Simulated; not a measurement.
# CH7NSeSi: molecular dynamics (part 1 of 3)

System: CH7NSeSi, SMILES CN[SiH2][SeH].
Method: RKS PBE-d4/def2-SVP.

The geometry comes from this level: PBE0-D4/def2-TZVP. Figures and captions count atoms from 1; the log counts them from 0 in places.

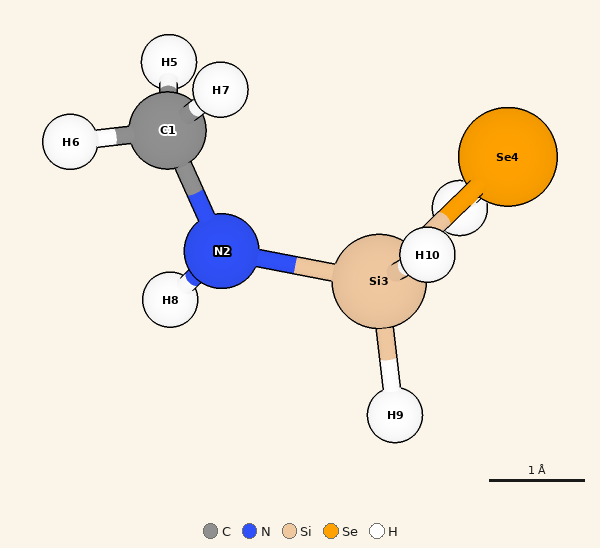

Fig. 1: The starting structure (ball-and-stick view, seen at a tilt; atoms are numbered from 1 in the order of the input).

The input
```yaml
crystal:
  periodic: [false, false, false]
  atoms:
    - {symbol: C, position_ang: [-0.414223, 1.540617, -0.211979]}
    - {symbol: N, position_ang: [-0.308719, 0.413415, 0.691698]}
    - {symbol: Si, position_ang: [0.758302, -0.894086, 0.436382]}
    - {symbol: Se, position_ang: [0.511136, -2.078372, -1.514405]}
    - {symbol: H, position_ang: [-1.085092, 1.356670, -1.059599]}
    - {symbol: H, position_ang: [-0.762179, 2.430581, 0.318916]}
    - {symbol: H, position_ang: [0.572192, 1.772987, -0.621130]}
    - {symbol: H, position_ang: [-1.155577, 0.225392, 1.205029]}
    - {symbol: H, position_ang: [0.592438, -1.802445, 1.596020]}
    - {symbol: H, position_ang: [2.144729, -0.384556, 0.295154]}
    - {symbol: H, position_ang: [-0.787509, -2.637302, -1.115486]}
basis:
  gaussian: {orbitals: def2-SVP}
hamiltonian: {xc: {name: PBE}, dispersion: d4}
md: {timestep: 1 fs, n_steps: 50, ensemble: nvt_nose_hoover, temperature: 500, initial_velocities: maxwell_boltzmann, seed: 139}
```

Machine: 4 threads of Intel Xeon @ 2.80GHz, 23 GiB of memory available, shared host.

Launch command:
```bash
dft run in.yaml --threads 4 --pin off --events-out ev --progress --plain --max-ram 10444MiB
```

Log
```
Functional definition: PBE
  name "PBE"
  cite "Perdew, Burke & Ernzerhof, Phys. Rev. Lett. 77, 3865 (1996) doi:10.1103/PhysRevLett.77.3865"
  parent pbe
  parameter kappa = 0.804
  parameter beta = 0.06672455060314922
  exchange = pbe_x(kappa = kappa, mu = beta*pi^2/3)
  correlation = pbe_c(beta = beta)
1278 factors; their error is unknown
mean field evaluation 1: about -75831.1975 eV, gradient 6.1e1 eV
mean field evaluation 2: about -75794.6293 eV, gradient 1.3e2 eV
mean field evaluation 4: about -75839.5180 eV, gradient 1.0e1 eV
mean field evaluation 8: about -75839.7389 eV, gradient 1.4e-1 eV
mean field evaluation 16: about -75839.5872 eV, gradient 6.3e-4 eV
mean field -75839.58717257 eV, -2787.0534226733 hartree, gradient 3.2e-5 eV, S^2 0.000000; 0 other end points of the search recorded, 0 dependent functions left out
the calculation of the forces begins
reference -75839.58720750 eV, -2787.0534239570 hartree; 34, 34 occupied and 79, 79 virtual orbitals, 1278 factors
md step     0: t =     0.00 fs  T =   500.0 K  F+E_penalty+E_count = -75839.83186128 eV  E_kin = 0.581670 eV  conserved = -75839.25019129 eV  (29 SCF iters)
these checks for a lower state are left out or cut short: starts, cluster_reference, orbital_swaps, neighbouring_geometries, increment
1278 factors; their error is unknown
mean field -75839.53444085 eV, -2787.0514848184 hartree, gradient 1.7e-5 eV, S^2 0.000000; 0 other end points of the search recorded, 0 dependent functions left out
the calculation of the forces begins
reference -75839.53447582 eV, -2787.0514861038 hartree; 34, 34 occupied and 79, 79 virtual orbitals, 1278 factors
md step     1: t =     1.00 fs  T =   457.3 K  F+E_penalty+E_count = -75839.77921951 eV  E_kin = 0.531947 eV  conserved = -75839.24727354 eV  (30 SCF iters, 3 dispersion substeps)
[... from here on the SCF iterations and repeated set-up lines of each step are left out, up to the last step ...]
md step     2: t =     2.00 fs  T =   385.3 K  F+E_penalty+E_count = -75839.69065059 eV  E_kin = 0.448292 eV  conserved = -75839.24236980 eV  (31 SCF iters, 3 dispersion substeps)
md step     3: t =     3.00 fs  T =   336.3 K  F+E_penalty+E_count = -75839.63503314 eV  E_kin = 0.391257 eV  conserved = -75839.24381379 eV  (31 SCF iters, 3 dispersion substeps)
md step     4: t =     4.00 fs  T =   302.1 K  F+E_penalty+E_count = -75839.59752002 eV  E_kin = 0.351444 eV  conserved = -75839.24616244 eV  (30 SCF iters, 3 dispersion substeps)
md step     5: t =     5.00 fs  T =   257.2 K  F+E_penalty+E_count = -75839.54366674 eV  E_kin = 0.299249 eV  conserved = -75839.24457117 eV  (31 SCF iters, 3 dispersion substeps)
md step     6: t =     6.00 fs  T =   212.6 K  F+E_penalty+E_count = -75839.48970698 eV  E_kin = 0.247384 eV  conserved = -75839.24255980 eV  (31 SCF iters, 3 dispersion substeps)
md step     7: t =     7.00 fs  T =   190.6 K  F+E_penalty+E_count = -75839.46349482 eV  E_kin = 0.221790 eV  conserved = -75839.24204025 eV  (29 SCF iters, 3 dispersion substeps)
md step     8: t =     8.00 fs  T =   201.2 K  F+E_penalty+E_count = -75839.47536607 eV  E_kin = 0.234047 eV  conserved = -75839.24177870 eV  (30 SCF iters, 3 dispersion substeps)
md step     9: t =     9.00 fs  T =   248.0 K  F+E_penalty+E_count = -75839.53000633 eV  E_kin = 0.288487 eV  conserved = -75839.24215270 eV  (30 SCF iters, 3 dispersion substeps)
md step    10: t =    10.00 fs  T =   320.7 K  F+E_penalty+E_count = -75839.61796774 eV  E_kin = 0.373044 eV  conserved = -75839.24580997 eV  (30 SCF iters, 3 dispersion substeps)
md step    11: t =    11.00 fs  T =   374.7 K  F+E_penalty+E_count = -75839.68472001 eV  E_kin = 0.435914 eV  conserved = -75839.25003050 eV  (30 SCF iters, 3 dispersion substeps)
md step    12: t =    12.00 fs  T =   369.4 K  F+E_penalty+E_count = -75839.67547150 eV  E_kin = 0.429733 eV  conserved = -75839.24734771 eV  (30 SCF iters, 3 dispersion substeps)
md step    13: t =    13.00 fs  T =   337.5 K  F+E_penalty+E_count = -75839.63176003 eV  E_kin = 0.392607 eV  conserved = -75839.24115073 eV  (30 SCF iters, 3 dispersion substeps)
md step    14: t =    14.00 fs  T =   342.0 K  F+E_penalty+E_count = -75839.63807111 eV  E_kin = 0.397878 eV  conserved = -75839.24258945 eV  (30 SCF iters, 3 dispersion substeps)
md step    15: t =    15.00 fs  T =   373.3 K  F+E_penalty+E_count = -75839.67857894 eV  E_kin = 0.434276 eV  conserved = -75839.24714554 eV  (31 SCF iters, 3 dispersion substeps)
md step    16: t =    16.00 fs  T =   380.4 K  F+E_penalty+E_count = -75839.68685603 eV  E_kin = 0.442479 eV  conserved = -75839.24771318 eV  (30 SCF iters, 3 dispersion substeps)
md step    17: t =    17.00 fs  T =   348.0 K  F+E_penalty+E_count = -75839.64675157 eV  E_kin = 0.404848 eV  conserved = -75839.24573768 eV  (31 SCF iters, 3 dispersion substeps)
md step    18: t =    18.00 fs  T =   298.8 K  F+E_penalty+E_count = -75839.58605057 eV  E_kin = 0.347634 eV  conserved = -75839.24271690 eV  (31 SCF iters, 3 dispersion substeps)
md step    19: t =    19.00 fs  T =   272.2 K  F+E_penalty+E_count = -75839.55202833 eV  E_kin = 0.316691 eV  conserved = -75839.24007623 eV  (31 SCF iters, 3 dispersion substeps)
md step    20: t =    20.00 fs  T =   298.4 K  F+E_penalty+E_count = -75839.58310442 eV  E_kin = 0.347189 eV  conserved = -75839.24112457 eV  (31 SCF iters, 3 dispersion substeps)
md step    21: t =    21.00 fs  T =   362.0 K  F+E_penalty+E_count = -75839.66153423 eV  E_kin = 0.421115 eV  conserved = -75839.24620272 eV  (30 SCF iters, 3 dispersion substeps)
md step    22: t =    22.00 fs  T =   402.6 K  F+E_penalty+E_count = -75839.71234312 eV  E_kin = 0.468314 eV  conserved = -75839.25050444 eV  (31 SCF iters, 3 dispersion substeps)
md step    23: t =    23.00 fs  T =   375.6 K  F+E_penalty+E_count = -75839.67779202 eV  E_kin = 0.436925 eV  conserved = -75839.24806594 eV  (30 SCF iters, 3 dispersion substeps)
md step    24: t =    24.00 fs  T =   315.9 K  F+E_penalty+E_count = -75839.60062797 eV  E_kin = 0.367513 eV  conserved = -75839.24097918 eV  (30 SCF iters, 3 dispersion substeps)
md step    25: t =    25.00 fs  T =   298.2 K  F+E_penalty+E_count = -75839.58014524 eV  E_kin = 0.346873 eV  conserved = -75839.24175455 eV  (30 SCF iters, 3 dispersion substeps)
md step    26: t =    26.00 fs  T =   316.5 K  F+E_penalty+E_count = -75839.60715289 eV  E_kin = 0.368200 eV  conserved = -75839.24808356 eV  (30 SCF iters, 3 dispersion substeps)
md step    27: t =    27.00 fs  T =   303.0 K  F+E_penalty+E_count = -75839.59136631 eV  E_kin = 0.352526 eV  conserved = -75839.24865318 eV  (30 SCF iters, 3 dispersion substeps)
md step    28: t =    28.00 fs  T =   241.4 K  F+E_penalty+E_count = -75839.51493711 eV  E_kin = 0.280828 eV  conserved = -75839.24454697 eV  (30 SCF iters, 3 dispersion substeps)
md step    29: t =    29.00 fs  T =   174.2 K  F+E_penalty+E_count = -75839.43288056 eV  E_kin = 0.202614 eV  conserved = -75839.24120868 eV  (30 SCF iters, 3 dispersion substeps)
md step    30: t =    30.00 fs  T =   143.6 K  F+E_penalty+E_count = -75839.39610335 eV  E_kin = 0.167020 eV  conserved = -75839.24043542 eV  (30 SCF iters, 3 dispersion substeps)
md step    31: t =    31.00 fs  T =   162.2 K  F+E_penalty+E_count = -75839.41844290 eV  E_kin = 0.188750 eV  conserved = -75839.24146680 eV  (30 SCF iters, 3 dispersion substeps)
md step    32: t =    32.00 fs  T =   215.1 K  F+E_penalty+E_count = -75839.48237060 eV  E_kin = 0.250205 eV  conserved = -75839.24449086 eV  (30 SCF iters, 3 dispersion substeps)
md step    33: t =    33.00 fs  T =   263.1 K  F+E_penalty+E_count = -75839.54104245 eV  E_kin = 0.306060 eV  conserved = -75839.24804069 eV  (29 SCF iters, 3 dispersion substeps)
md step    34: t =    34.00 fs  T =   268.8 K  F+E_penalty+E_count = -75839.54604786 eV  E_kin = 0.312677 eV  conserved = -75839.24727474 eV  (30 SCF iters, 3 dispersion substeps)
md step    35: t =    35.00 fs  T =   248.5 K  F+E_penalty+E_count = -75839.51556867 eV  E_kin = 0.289124 eV  conserved = -75839.24120273 eV  (30 SCF iters, 3 dispersion substeps)
md step    36: t =    36.00 fs  T =   266.2 K  F+E_penalty+E_count = -75839.53440957 eV  E_kin = 0.309657 eV  conserved = -75839.24039258 eV  (30 SCF iters, 3 dispersion substeps)
md step    37: t =    37.00 fs  T =   329.6 K  F+E_penalty+E_count = -75839.61319823 eV  E_kin = 0.383409 eV  conserved = -75839.24648532 eV  (31 SCF iters, 3 dispersion substeps)
md step    38: t =    38.00 fs  T =   375.1 K  F+E_penalty+E_count = -75839.66720291 eV  E_kin = 0.436319 eV  conserved = -75839.24886166 eV  (30 SCF iters, 3 dispersion substeps)
md step    39: t =    39.00 fs  T =   365.0 K  F+E_penalty+E_count = -75839.65256866 eV  E_kin = 0.424655 eV  conserved = -75839.24726334 eV  (30 SCF iters, 3 dispersion substeps)
md step    40: t =    40.00 fs  T =   313.0 K  F+E_penalty+E_count = -75839.58790386 eV  E_kin = 0.364106 eV  conserved = -75839.24443090 eV  (29 SCF iters, 3 dispersion substeps)
md step    41: t =    41.00 fs  T =   256.5 K  F+E_penalty+E_count = -75839.51778337 eV  E_kin = 0.298432 eV  conserved = -75839.24109004 eV  (30 SCF iters, 3 dispersion substeps)
md step    42: t =    42.00 fs  T =   237.7 K  F+E_penalty+E_count = -75839.49352326 eV  E_kin = 0.276583 eV  conserved = -75839.23966958 eV  (30 SCF iters, 3 dispersion substeps)
md step    43: t =    43.00 fs  T =   272.3 K  F+E_penalty+E_count = -75839.53543987 eV  E_kin = 0.316815 eV  conserved = -75839.24241154 eV  (29 SCF iters, 3 dispersion substeps)
md step    44: t =    44.00 fs  T =   325.8 K  F+E_penalty+E_count = -75839.60181613 eV  E_kin = 0.379056 eV  conserved = -75839.24782189 eV  (30 SCF iters, 3 dispersion substeps)
md step    45: t =    45.00 fs  T =   336.5 K  F+E_penalty+E_count = -75839.61520055 eV  E_kin = 0.391446 eV  conserved = -75839.25026029 eV  (30 SCF iters, 3 dispersion substeps)
md step    46: t =    46.00 fs  T =   287.7 K  F+E_penalty+E_count = -75839.55070044 eV  E_kin = 0.334660 eV  conserved = -75839.24393671 eV  (29 SCF iters, 3 dispersion substeps)
md step    47: t =    47.00 fs  T =   254.6 K  F+E_penalty+E_count = -75839.50479652 eV  E_kin = 0.296243 eV  conserved = -75839.23768845 eV  (30 SCF iters, 3 dispersion substeps)
md step    48: t =    48.00 fs  T =   298.5 K  F+E_penalty+E_count = -75839.56097753 eV  E_kin = 0.347248 eV  conserved = -75839.24416300 eV  (31 SCF iters, 3 dispersion substeps)
md step    49: t =    49.00 fs  T =   354.7 K  F+E_penalty+E_count = -75839.63146733 eV  E_kin = 0.412585 eV  conserved = -75839.25088490 eV  (30 SCF iters, 3 dispersion substeps)
these checks for a lower state are left out or cut short: starts, cluster_reference, orbital_swaps, neighbouring_geometries, increment
1278 factors; their error is unknown
mean field -75839.37703733 eV, -2787.0457003460 hartree, gradient 1.7e-5 eV, S^2 0.000000; 0 other end points of the search recorded, 0 dependent functions left out
the calculation of the forces begins
reference -75839.37707316 eV, -2787.0457016624 hartree; 34, 34 occupied and 79, 79 virtual orbitals, 1278 factors
1278 factors; their error is unknown
mean field evaluation 416: about -75838.4227 eV, gradient 1.9e1 eV
mean field -75839.37703733 eV, -2787.0457003460 hartree, gradient 2.0e-5 eV, S^2 0.000000; 1 other end points of the search recorded, 0 dependent functions left out
the calculation of the forces begins
reference -75839.37707316 eV, -2787.0457016624 hartree; 34, 34 occupied and 79, 79 virtual orbitals, 1278 factors
md step    50: t =    50.00 fs  T =   341.2 K  F+E_penalty+E_count = -75839.61229628 eV  E_kin = 0.396944 eV  conserved = -75839.24905718 eV  (29 SCF iters, 3 dispersion substeps)
```

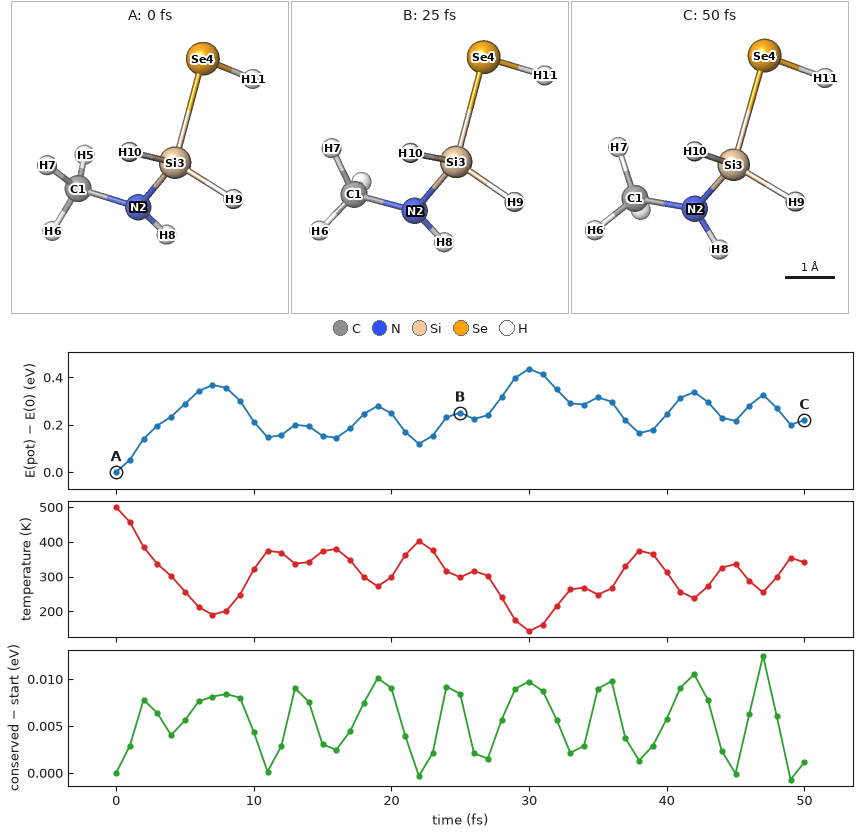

Fig. 2: Frames of the molecular dynamics (ball-and-stick, seen at a tilt) above the curves, on which the letters mark them. The trajectory kept here has 51 frames over 50 fs. The temperature starts at 500 K, ranges from 144 to 500 K and averages 279 K over the second half. The potential energy ends 0.220 eV above its first value. The conserved quantity stays within 0.013 eV. After an unweighted best fit of the last frame on the first, the root-mean-square displacement is 0.50 Å, and H5 has moved furthest (0.89 Å).

```
Total energy: -75839.61233210 eV, -2787.0543472692 hartree
Atom 0 at    -0.457739     1.701362    -0.084460 Å, force    -0.327195     0.977969    -0.026460 eV/Å
Atom 1 at    -0.288773     0.495501     0.688107 Å, force    -1.517321     0.938423     0.747686 eV/Å
Atom 2 at     0.675295    -0.842194     0.457269 Å, force     1.642573    -2.522304    -0.330951 eV/Å
Atom 3 at     0.544575    -2.140344    -1.553096 Å, force    -0.399868     0.233358     0.763077 eV/Å
Atom 4 at    -1.549075     1.949135    -0.189074 Å, force     0.351367     0.057433     0.169646 eV/Å
Atom 5 at     0.061848     2.587374     0.414319 Å, force    -0.364530    -0.499592    -0.552289 eV/Å
Atom 6 at    -0.122859     1.623720    -1.150024 Å, force     0.269621    -0.209958     0.448443 eV/Å
Atom 7 at    -0.930863     0.421854     1.495242 Å, force     0.208761     0.105430    -0.413183 eV/Å
Atom 8 at     0.458594    -1.817416     1.648505 Å, force    -0.072372     0.598838    -0.566628 eV/Å
Atom 9 at     2.142811    -0.520372     0.379474 Å, force     0.028697     0.155264    -0.019872 eV/Å
Atom 10 at    -0.607116    -2.929690    -0.999853 Å, force     0.180267     0.165139    -0.219468 eV/Å
Dipole moment:    -0.367633     0.376030     0.315395 e Å
```

Trajectory as extended XYZ (Å, eV, eV/Å), 51 frames, from step=0 to step=50
```
11
Properties=species:S:1:pos:R:3:forces:R:3 step=0 time_fs=0.0 energy=-75839.83186 temperature=500.0
C    -0.4142    1.5406   -0.2120    0.0050  -0.3182   0.2972
N    -0.3087    0.4134    0.6917    0.0876   0.5317  -0.0387
Si    0.7583   -0.8941    0.4364    0.2429  -0.3988  -0.0661
Se    0.5111   -2.0784   -1.5144    0.3035  -0.0638  -0.4259
H    -1.0851    1.3567   -1.0596   -0.3536  -0.0410  -0.4947
H    -0.7622    2.4306    0.3189   -0.1905   0.5038   0.2385
H     0.5722    1.7730   -0.6211    0.4912   0.1493  -0.2398
H    -1.1556    0.2254    1.2050   -0.5676  -0.1453   0.3667
H     0.5924   -1.8024    1.5960   -0.0336  -0.1958   0.2972
H     2.1447   -0.3846    0.2952    0.3295   0.1061  -0.0390
H    -0.7875   -2.6373   -1.1155   -0.3144  -0.1280   0.1046
11
Properties=species:S:1:pos:R:3:forces:R:3 step=1 time_fs=1.0 energy=-75839.77922 temperature=457.3
C    -0.4138    1.5413   -0.2032    0.6085  -1.0592  -1.1082
N    -0.3043    0.4184    0.6867    0.2255   0.1517   0.1878
Si    0.7525   -0.8907    0.4371    0.5094  -0.7582   0.0784
Se    0.5119   -2.0793   -1.5151    0.2019  -0.0846  -0.3576
H    -1.1033    1.3675   -1.0497   -0.2492  -0.0176  -0.2602
H    -0.7398    2.3957    0.3249   -0.5857   1.7103   0.8914
H     0.5700    1.7804   -0.6702   -0.0655  -0.0657   0.1968
H    -1.1354    0.1853    1.2074   -0.6683   0.0641   0.3213
H     0.5959   -1.8174    1.6101   -0.0457   0.0501   0.0216
H     2.1463   -0.3958    0.2988    0.3050   0.1086  -0.0371
H    -0.7814   -2.6529   -1.1040   -0.2359  -0.0994   0.0658
11
Properties=species:S:1:pos:R:3:forces:R:3 step=2 time_fs=2.0 energy=-75839.69065 temperature=385.3
C    -0.4129    1.5411   -0.1954    0.8331  -1.2619  -2.2453
N    -0.2997    0.4234    0.6819    0.0377  -0.3313   0.6175
Si    0.7468   -0.8876    0.4378    0.8280  -1.0847   0.1921
Se    0.5128   -2.0802   -1.5158    0.0532  -0.1294  -0.2716
H    -1.1238    1.3781   -1.0423   -0.0808   0.0236   0.0368
H    -0.7231    2.3771    0.3395   -0.7475   2.3525   1.2128
H     0.5672    1.7872   -0.7174   -0.5275  -0.2530   0.6281
H    -1.1217    0.1457    1.2129   -0.4521   0.3615   0.0750
H     0.5989   -1.8318    1.6244   -0.0617   0.2754  -0.2263
H     2.1507   -0.4059    0.3020    0.2266   0.0936  -0.0296
H    -0.7775   -2.6694   -1.0919   -0.1091  -0.0462   0.0103
11
Properties=species:S:1:pos:R:3:forces:R:3 step=3 time_fs=3.0 energy=-75839.63503 temperature=336.3
C    -0.4114    1.5399   -0.1893    0.5010  -0.5008  -2.5954
N    -0.2951    0.4282    0.6775   -0.2840  -0.8451   1.1094
Si    0.7415   -0.8849    0.4387    1.1761  -1.3552   0.2535
Se    0.5136   -2.0812   -1.5166   -0.1111  -0.1859  -0.1784
H    -1.1451    1.3890   -1.0345    0.0795   0.0591   0.3033
H    -0.7135    2.3811    0.3656   -0.5355   1.9691   0.8827
H     0.5593    1.7916   -0.7586   -0.7688  -0.3785   0.9553
H    -1.1123    0.1097    1.2191   -0.1206   0.6992  -0.2446
H     0.6013   -1.8436    1.6365   -0.0822   0.4507  -0.4143
H     2.1573   -0.4152    0.3050    0.1106   0.0682  -0.0190
H    -0.7747   -2.6863   -1.0797    0.0351   0.0192  -0.0525
11
Properties=species:S:1:pos:R:3:forces:R:3 step=4 time_fs=4.0 energy=-75839.59752 temperature=302.1
C    -0.4094    1.5384   -0.1853   -0.1784   0.8264  -2.2457
N    -0.2907    0.4324    0.6739   -0.5438  -1.2638   1.4996
Si    0.7365   -0.8826    0.4396    1.5244  -1.5585   0.2562
Se    0.5144   -2.0821   -1.5174   -0.2605  -0.2405  -0.0896
H    -1.1657    1.4004   -1.0239    0.1835   0.0764   0.4834
H    -0.7090    2.4039    0.4002   -0.1159   0.9182   0.1104
H     0.5440    1.7923   -0.7906   -0.7683  -0.4306   1.1263
H    -1.1041    0.0803    1.2230    0.1196   0.9882  -0.4924
H     0.6029   -1.8511    1.6446   -0.1064   0.5612  -0.5279
H     2.1650   -0.4238    0.3078   -0.0207   0.0403  -0.0078
H    -0.7716   -2.7031   -1.0680    0.1665   0.0828  -0.1125
```

Cost: the run behind this (11 atoms in its input) took 45 s (wall time) on 4 threads of Intel Xeon at 2.8 GHz. The machine was shared with other jobs. The program was a development build.
